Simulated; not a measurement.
# Optical response of a layer of HgBr2 (model structure), part 2 of 2

Aim: how much light one layer of HgBr2 (model structure) absorbs, and at which energies. The cell was made here by substitution or stacking, whether or not such a phase is known.

DFT, PBE, plane-wave PAW, default files, scalar-relativistic, independent-particle optical response without local fields.

So far: The structure; Relaxation.

### Step 3. Ground state and bands

The self-consistent density comes first; it also tells whether there is a gap, which decides the occupations and the need for a Drude term.

This step: DFT, PBE, plane-wave PAW, default files, scalar-relativistic, ground state.

The cell differs from the one that the last finished run ended in (c 29.848 → 18.170 Å).

input.yaml reads:

```yaml
crystal:
  lattice:
    - [4.1329080351, -3.1e-09, 0.0]
    - [2.0664540202, 3.5792033483, 0.0]
    - [0.0, 0.0, 18.17]
  atoms:
    - { symbol: Hg, position: [0.6666666667, 0.6666666667, 0.5] }
    - { symbol: Br, position: [0.0, 0.0, 0.5872673106] }
    - { symbol: Br, position: [0.3333333333, 0.3333333333, 0.4127326894] }
kpoints:
  mp_grid: { grid: [8, 8, 1] }
  band_path:
    path:
      - [0.0, 0.0, 0.0]
      - [0.0, -0.5, 0.0]
      - [0.33333333, -0.33333333, 0.0]
      - [0.0, 0.0, 0.0]
    npoints: 20
scf:
  occupations: { method: fermi_dirac, width: 0.05 }
  n_extra_bands: 7
hamiltonian:
  xc: pbe
  pseudopotentials: { kind: paw }
output:
  forces: true
  stress: true
  populations: true
  write_bands: true
  write_density: true
  write_potential: true
  elf: true
  volumetric_format: npy
```

Started as:

```
$ dft run input.yaml --threads 4 --pin off --max-ram 8192MiB --backend cpu --events-out ev --progress --plain --runs-dir out
```

Numbers of over 12 decimals in the logs are rounded to 6 here.

The log of the run:

```text
[...]
Crystal: 3 atoms, lattice volume = 268.780 Å³
Basis set: ecut = 420 eV, 5209 PW (Γ), exchange–correlation on 60×60×250 points (8 copies of the dense FFT grid, shifted against one another)
Bands: 24, of which v1, the nominal top of the filled ones, is band 17 counted from 1 (16 counted from 0)
Symmetry: 12 space group operations
[...]
k-points: 10 of 64
[...]
SCF iter   1: F=—  HF=-19381.098701 eV  |F-HF|=—  |Δ(HF+E_count)|=         —  Δρ=8.62e-4  dr2=5.75e-3  ethr=1.77e-3  ⟨swp⟩=9.3  Hψ=1426  notcnv=0  defer=5
[...]
SCF iter   7: F=-19381.102054 eV  HF=-19381.102054 eV  |F-HF|=1.29e-8  |Δ(HF+E_count)|=   1.09e-7  Δρ=1.98e-6  dr2=2.07e-8  ethr=2.94e-10  ⟨swp⟩=17.5  Hψ=2034  notcnv=0
SCF 1 converged in 7 iterations: F = -19381.102054 eV  dr2 = 2.07e-8
[...]
NSCF: frozen V_eff on 61 k-points
SCF converged after 7 iterations
Free energy (F): -19381.102054 eV
[...]
Internal energy: -19381.102054 eV  (E = F + TS)
E sigma→0 (E₀):  -19381.102054 eV
Fermi energy:    -2.087465 eV
[...]
--- Forces (eV/Å), atoms counted from 1 ---
  atom   1  Hg     0.00000000     0.00000000     0.00000000
  atom   2  Br    -0.00000000     0.00000000     0.00134659
  atom   3  Br     0.00000000    -0.00000000    -0.00134659
  max |Σ_I F_I| component: 3.70e-17 eV/Å
--- Stress (GPa, compression-positive) ---
        0.010594       0.000000       0.000000
        0.000000       0.010594       0.000000
        0.000000       0.000000       0.002469
  P = ⅓ Tr σ = 0.0079 GPa (0.079 kbar)
--- Band table (eV; the first three rows and the last of 10) ---
  k-point 0: bands = [... 13 lower, -3.8788, -3.8788, -3.1605, -3.1605, -1.1158, 1.9046, 3.4698, 3.6076, ... 3 higher]
  k-point 1: bands = [... 13 lower, -3.9934, -3.9747, -3.4987, -3.1978, -0.7983, 2.4014, 3.3971, 3.7601, ... 3 higher]
  k-point 2: bands = [... 13 lower, -4.2404, -4.2393, -3.6657, -3.2440, -0.4949, 2.7229, 3.8551, 4.1898, ... 3 higher]
  k-point 9: bands = [... 13 lower, -5.0948, -4.8505, -3.5762, -3.4580, -0.3761, 3.8125, 4.2118, 5.2334, ... 3 higher]
--- Löwdin populations: 3 sites ---
  site symbol       q [e]
     0     Hg     18.9226
     1     Br      7.4463
     2     Br      7.4463
  spilling = 0.005438 (of n_electrons = 34.000000)
```

It took 3.1 s on 4 threads of Intel Xeon Platinum 8259CL at 2.50GHz (Skylake/Cascade Lake), shared host; peak memory 0.64 GiB; 11 s of CPU time.

Numbers from this step:

- free energy: -19381.1021 eV
- Fermi energy: -2.087 eV
- gap by band count: 2.045 eV
- electrons: 34
- symmetry operations: 12
- gap on the k-mesh: 2.045 eV
- gap on the path: 2.045 eV
- least direct gap on the path: 2.045 eV

There is a gap, 2.04 eV on the path, so no carriers' term is needed.

Electronic bands along the path, in eV, zero at the Fermi level; v1 is the highest filled band, c1 the lowest empty one:

```csv
point,v4,v3,v2,v1,c1,c2,c3,c4
Γ,-1.79,-1.79,-1.07,-1.07,0.97,3.99,5.56,5.70
M,-2.57,-2.53,-1.31,-1.17,1.30,4.80,6.85,7.23
K,-3.10,-2.94,-1.44,-1.44,1.75,6.15,6.15,7.42
Γ,-1.79,-1.79,-1.07,-1.07,0.97,3.99,5.56,5.70
```

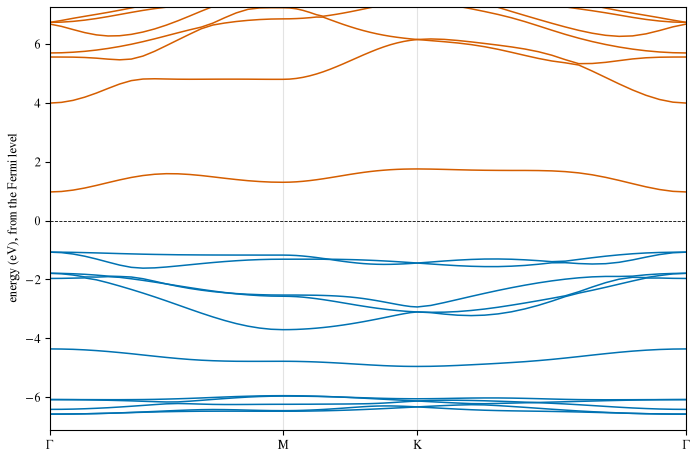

Electronic bands along the path; lines of filled and empty bands in two colours.

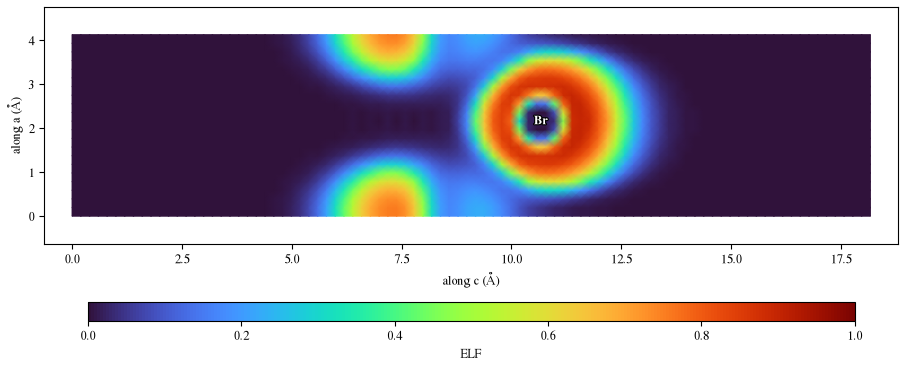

ELF in the ca plane at fractional y = 0.000, with atoms of Br within 0.2 Å of it. It is the smooth field of the valence electrons, not physical close to the nuclei. The map starts off the cell's origin, so that atoms lie inside it.

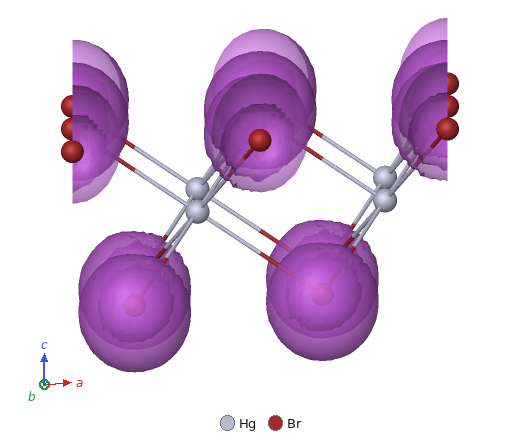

Surface of ELF = 0.82. 2×2×1 cells are drawn. Bonds to atoms that aren't drawn are left out.

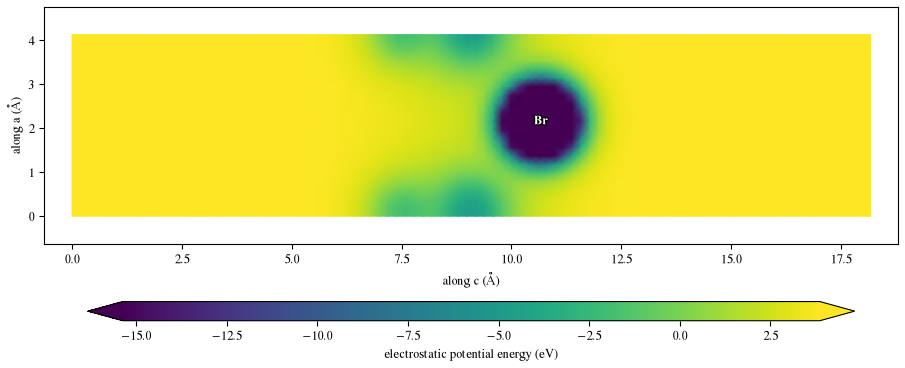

Electrostatic potential energy in the ca plane at fractional y = 0.000, with atoms of Br within 0.2 Å of it. With pseudopotentials it is smooth inside the atoms' cores, unlike the true potential. The map starts off the cell's origin, so that atoms lie inside it.

### Step 4. Spectrum

With the density converged, the vertical transitions are summed over the zone.

This step: DFT, PBE, plane-wave PAW, default files, scalar-relativistic, independent-particle optical response without local fields.

input.yaml, the sections that differ from step 3:

```yaml
kpoints:
  mp_grid: { grid: [8, 8, 1] }
scf:
  occupations: { method: fixed }
output:
  optics:
    e_range: [0, 15]
    de: 0.05
    sigma: 0.1
    nscf_kmesh: { grid: [15, 15, 1] }
    bands: { spectra_wanted_up_to: 15 }
# crystal, hamiltonian: as in step 3
```

The log of the run:

```text
[...]
Crystal: 3 atoms, lattice volume = 268.780 Å³
Basis set: ecut = 420 eV, 5209 PW (Γ)
Bands: 21, of which v1, the nominal top of the filled ones, is band 17 counted from 1 (16 counted from 0)
Symmetry: 12 space group operations
[...]
k-points: 10 of 64
[...]
SCF iter   1: F=—  HF=-19381.100541 eV  |F-HF|=—  |Δ(HF+E_count)|=         —  Δρ=7.27e-4  dr2=3.28e-3  ethr=1.77e-3  ⟨swp⟩=6.3  Hψ=996  notcnv=0  defer=19
[...]
SCF iter   9: F=-19381.102318 eV  HF=-19381.102318 eV  |F-HF|=7.28e-12  |Δ(HF+E_count)|=  2.91e-11  Δρ=1.37e-8  dr2=4.91e-13  ethr=1.00e-12  ⟨swp⟩=13.5  Hψ=1089  notcnv=0
SCF 1 converged in 9 iterations: F = -19381.102318 eV  dr2 = 4.91e-13
[...]
output.optics: what the bands over the 65 summed would add to eps1, eps2 and the energy-loss function is held between a lower and an upper bound (8 Lanczos steps). eps1, eps2 and their loss function (loss_summed_bands) are given on every row as the summed bands alone make them. Along an axis, on a row where the two bounds hold the loss function to about 1 % of the greater of itself and 0.5 % of |1/eps|, its cell (loss_completed) is given, with the completed eps1 and eps2 that it is formed of (a cell that is left empty reads nan in the table and null in the record). The two bounds hold it so along every axis on all 301 rows up to 15.000 eV. [rest of the remark cut]
SCF converged after 9 iterations
Free energy (F): -19381.102318 eV
[...]
Internal energy: -19381.102318 eV  (E = F + TS)
E sigma→0 (E₀):  -19381.102318 eV
Fermi energy:    -3.160463 eV
[...]
--- Band table (eV; the first three rows and the last of 10) ---
  k-point 0: bands = [... 13 lower, -3.8788, -3.8788, -3.1605, -3.1605, -1.1158, 1.9046, 3.4580, 3.6073]
  k-point 1: bands = [... 13 lower, -3.9933, -3.9746, -3.4987, -3.1977, -0.7983, 2.4015, 3.3932, 3.7598]
  k-point 2: bands = [... 13 lower, -4.2404, -4.2393, -3.6657, -3.2439, -0.4949, 2.7230, 3.8534, 4.1898]
  k-point 9: bands = [... 13 lower, -5.0947, -4.8505, -3.5761, -3.4580, -0.3761, 3.8125, 4.2118, 5.2334]
```

Elapsed: 20 s, on 4 threads; peak memory 1.4 GiB; 77 s of CPU time.

This step gave:

| Item | Value |
| --- | --- |
| static polarisability along x | 2.426 Å |
| onset (0.5 % absorbance, or the direct gap if higher) | 2.654 eV |
| strongest absorbance peak | 6.019 eV |
| peak absorbance | 18.37 % |
| least direct gap on the mesh | 2.045 eV |
| bands summed | 65 |
| spectra valid up to | 20.62 eV |
| program's estimate of the k-sum error in Im epsilon | 0.08 % |
| electrons in the f-sum | 19.39 |

The absorbance of the free sheet, E ∥ x or y has structure finer than the step of the table below, so its rows give means over 1 eV, whole bins alone (the curve runs from 0 to 15 eV). Peaks (eV: height): 3.9: 17.6, 6.0: 18.1, 8.1: 12.6, 10.2: 14.9, 12.1: 8.93.

The absorbance of the free sheet, E ∥ x or y by photon energy; means over each step:

```csv
photon energy (eV),"absorbance of the free sheet, E ∥ x or y (%)"
1,0
2,0.0322
3,3.05
4,9.71
5,5.22
6,8.35
7,5.54
8,10.6
9,7.41
10,9.85
11,7.55
12,7.27
13,6.50
14,5.48
```

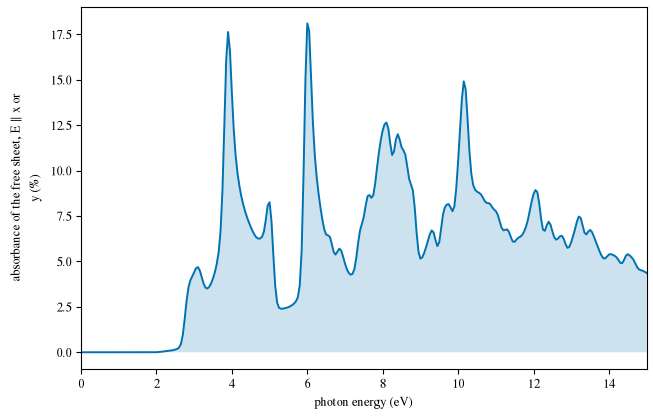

Absorbance of the free sheet, E ∥ x or y against photon energy.

The Im polarisability per area, E ∥ x or y has structure finer than the step of the table below, so its rows give means over 0.5 eV, whole bins alone (the curve runs from 0 to 15 eV). Peaks (eV: height): 3.90: 8.73, 6.00: 5.87, 8.10: 2.82, 10.15: 2.73.

Table of Im polarisability per area, E ∥ x or y by photon energy; means over each step:

```csv
photon energy (eV),"Im polarisability per area, E ∥ x or y (Å)"
1.5,0
2.0,0.0110
2.5,0.203
3.0,2.17
3.5,2.18
4.0,5.90
4.5,2.67
5.0,2.03
5.5,0.748
6.0,3.50
6.5,1.81
7.0,1.17
7.5,1.65
8.0,2.52
8.5,2.29
9.0,1.21
9.5,1.23
10.0,1.95
10.5,1.54
11.0,1.18
11.5,0.935
12.0,1.13
12.5,0.894
13.0,0.835
13.5,0.809
14.0,0.628
14.5,0.584
```

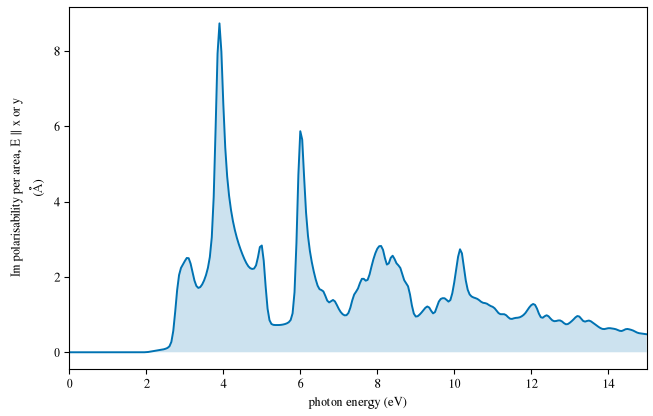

Im polarisability per area, E ∥ x or y against photon energy.

Re polarisability per area, E ∥ x or y against photon energy:

```csv
photon energy (eV),"Re polarisability per area, E ∥ x or y (Å)"
0,2.43
2,3.07
4,-0.455
6,2.12
8,0.648
10,0.626
12,-0.388
14,-0.535
```

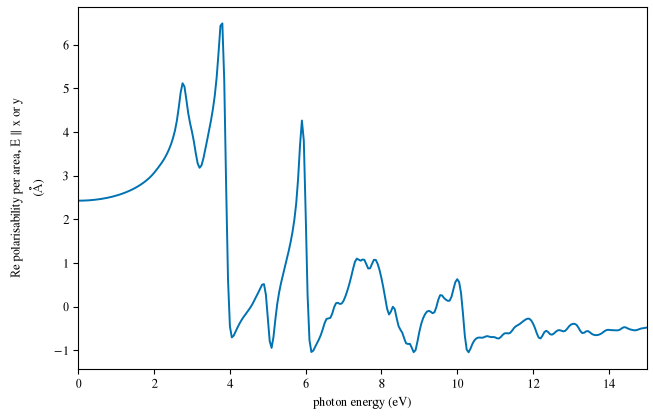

Re polarisability per area, E ∥ x or y, plotted against photon energy.

### Step 5. Static response with local fields

A static field by perturbation theory: the induced potential is included, and the Born charges come with it.

This step: DFT, PBE, plane-wave PAW, default files, scalar-relativistic, static field response by perturbation theory with local fields.

input.yaml, the sections that differ from step 4:

```yaml
crystal:
  lattice:
    - [4.1329080351, -3.1e-09, 0.0]
    - [2.0664540202, 3.5792033483, 0.0]
    - [0.0, 0.0, 18.17]
  atoms:
    - { symbol: Hg, position: [0.6666666667, 0.6666666667, 0.5] }
    - { symbol: Br, position: [0.0, 0.0, 0.5872673106] }
    - { symbol: Br, position: [0.3333333333, 0.3333333333, 0.4127326894] }
  periodic: [true, true, false]
dielectric: {}
# kpoints, scf, hamiltonian: as in step 4
# output: removed
```

The log of the run:

```text
[...]
Warning: crystal.symmetry: narrowed to the stabiliser of the run's FFT grids — unitary ops 12 → 6. A dielectric: run reduces its k-points by its symmetry operations and, unless it solves one direction alone, fills in the field directions that it does not solve by them, which is exact only for operations that map its FFT grids onto themselves: under any other, a row that it fills in would bear another direction's share of the grids' error, or an atom's Born charges a like atom's. Excluded: 6 operations. The run can therefore solve more perturbations, solve them on more k-points, or both, and cost more. [rest of the remark cut]
[...]
Crystal: 3 atoms, lattice volume = 445.885 Å³
Basis set: ecut = 420 eV, 8621 PW (Γ), exchange–correlation on 60×60×432 points (8 copies of the dense FFT grid, shifted against one another)
Bands: 21, of which v1, the nominal top of the filled ones, is band 17 counted from 1 (16 counted from 0)
Symmetry: 12 space group operations
k-points: 21 of 64 (irreducible under 2 space group operations, time reversal used)
[...]
SCF iter   1: F=—  HF=-19381.099504 eV  |F-HF|=—  |Δ(HF+E_count)|=         —  Δρ=5.62e-4  dr2=3.52e-3  ethr=1.77e-3  ⟨swp⟩=8.5  Hψ=2565  notcnv=0  defer=40
[...]
SCF iter   8: F=-19381.102053 eV  HF=-19381.102053 eV  |F-HF|=6.84e-10  |Δ(HF+E_count)|=  4.80e-10  Δρ=1.27e-7  dr2=4.87e-11  ethr=1.00e-12  ⟨swp⟩=20.2  Hψ=3840  notcnv=0
SCF 1 converged in 8 iterations: F = -19381.102053 eV  dr2 = 4.87e-11
[...]
DFPT response loops at Γ: preconditioner auto → none (the input reference at scf.mixing.eps_inf says where Resta's filter doesn't serve); β = 0.50; Broyden in place of MSR1
── the response to a field inside a basis, on 8×8×1 k-points: an SCF that follows is theirs, and a resumed run solves both again ──
Bands: 18, of which v1, the nominal top of the filled ones, is band 17 counted from 1 (16 counted from 0)
k-points: 20 of 64 (irreducible under 2 space group operations, time reversal used)
[...]
Eigensolver: Dense (20 Hₖ)
SCF iter   1: F=—  HF=-19381.096046 eV  |F-HF|=—  |Δ(HF+E_count)|=         —  Δρ=7.38e-5  dr2=4.82e-6  ethr=1.00e-1
[...]
SCF iter   4: F=-19381.096051 eV  HF=-19381.096051 eV  |F-HF|=3.89e-9  |Δ(HF+E_count)|=   7.60e-8  Δρ=1.00e-6  dr2=3.78e-9  ethr=3.17e-10
SCF 1 converged in 4 iterations: F = -19381.096051 eV  dr2 = 3.78e-9
[...]
SCF converged after 8 iterations
Free energy (F): -19381.102053 eV
[...]
Internal energy: -19381.102053 eV  (E = F + TS)
E sigma→0 (E₀):  -19381.102053 eV
Fermi energy:    -7.013195 eV
[...]
--- Band table (eV; the first three rows and the last of 21) ---
  k-point 0: bands = [... 13 lower, -7.7315, -7.7315, -7.0132, -7.0132, -4.9685, -1.9483 (-1.9483°), -0.3243, -0.3175]
  k-point 1: bands = [... 13 lower, -7.8461, -7.8274, -7.3514, -7.0505, -4.6510, -1.4517 (-1.4517°), -0.4333, -0.1573]
  k-point 2: bands = [... 13 lower, -8.0932, -8.0920, -7.5184, -7.0967, -4.3477, -1.1297 (-1.1297°), 0.0110, 0.2962]
  k-point 20: bands = [... 13 lower, -8.9457, -8.4128, -7.5044, -7.2474, -4.2316, -0.0331, 0.0764, 1.1622]
  ° read free of the cell's end (the report's vacuum.weakly_bound_levels)
--- Dielectric response (ions clamped): 3 representative field directions + reference, inside a basis on a mesh of 64 k-points (Σ response iterations 15) ---
  ε∞ (high-frequency dielectric tensor):
        1.927498     0.000000    -0.000000
        0.000000     1.927498     0.000000
       -0.000000     0.000000     1.157331
  α∞ (the layer's polarisability for a field applied outside it; Å, Gaussian; ε∞ is over the cell's 30.143 Å):
        2.224762     0.000000    -0.000000
        0.000000     2.224762     0.000000
       -0.000000     0.000000     0.377386
  Born effective charges Z* (e; rows j = field, columns β = displacement):
    site 0:
         3.12700    0.00000   -0.00000
         0.00000    3.12700    0.00000
        -0.00000    0.00000    0.38955
    site 1:
        -1.56350   -0.00000    0.00000
        -0.00000   -1.56350   -0.00000
         0.00000   -0.00000   -0.19477
    site 2:
        -1.56350   -0.00000    0.00000
        -0.00000   -1.56350   -0.00000
         0.00000   -0.00000   -0.19477
  Z* charge neutrality: 1.540e-3 e pre-enforcement
  solved inside a basis spanned on kpoints, on 8×8×1 k-points, its susceptibility summed on 12×12×1: ε∞ is read to err by 5.0e-3, Z* by 2.2e-2 e (field_mesh: kpoints solves on kpoints); Z* is corrected for what the basis lacks
```

Wall time 39 s (4 threads); peak memory 1.5 GiB.

Numbers from this step:

| Item | Value |
| --- | --- |
| static polarisability along x | 2.225 Å |

Polarisability per area with local fields (Å):

```
2.22 0.00 0.00
0.00 2.22 0.00
0.00 0.00 0.38
```

Diagonal elements. Born, by row:

```csv
atom,Z*xx (e),Z*yy (e),Z*zz (e)
Hg1,3.127,3.127,0.39
Br2,-1.564,-1.564,-0.195
Br3,-1.564,-1.564,-0.195
```

The principal values of the polarisability per area with local fields are 0.38, 2.22 and 2.22 Å.

### Step 6. Results

| Item | Value |
| --- | --- |
| gap on the path | 2.04 eV |
| least direct gap on the path | 2.04 eV |
| static polarisability along x | 2.43 Å |
| onset (0.5 % absorbance, or the direct gap if higher) | 2.65 eV |
| strongest absorbance peak | 6.02 eV |
| peak absorbance | 18.4 % |
| static polarisability along x (static response with local fields) | 2.22 Å |

At this level (PBE, independent particles) the HgBr2 sheet has a static in-plane polarisability of 2.43 Å (2.22 Å with local fields) and absorbs 0.1 % of green light at normal incidence. The gap on the path is direct, 2.04 eV. The absorbance passes 0.5 % only at 2.65 eV, 0.61 eV above the least direct gap: the lowest transitions are weak or forbidden for this polarisation, or few states take part. In the base run the highest peak of the absorbance is 18.4 % of normally incident light, at 6.02 eV (E ∥ x, up to 15 eV). With local fields and the functional's kernel the static response is 2.22 against 2.43 for independent particles (-8 %). In the base spectrum excitons and phonon-assisted transitions are missing, and so are local fields; PBE gaps are as a rule too small, which pulls the onset down and the polarisability up, while the missing spin-orbit coupling works the other way with such heavy atoms. In the base run ε includes the program's bounded estimate of what the bands above those summed add. Spin-orbit coupling is left out although heavy atoms are present. In the base run the cell is 18.2 Å high, and the in-plane polarisability is (ε − 1) times that height over 4π; a run in another cell uses its own height.

[Logs are printed without paths, hosts, clocks, repeated set-up lines and the standing remarks that a program may print on its own settings, such as how far it seeks lower states.]

[Hosts, paths, dates, database ids (printed as entryN), source tags and the programs' standing remarks are cut or masked in the printed files.]
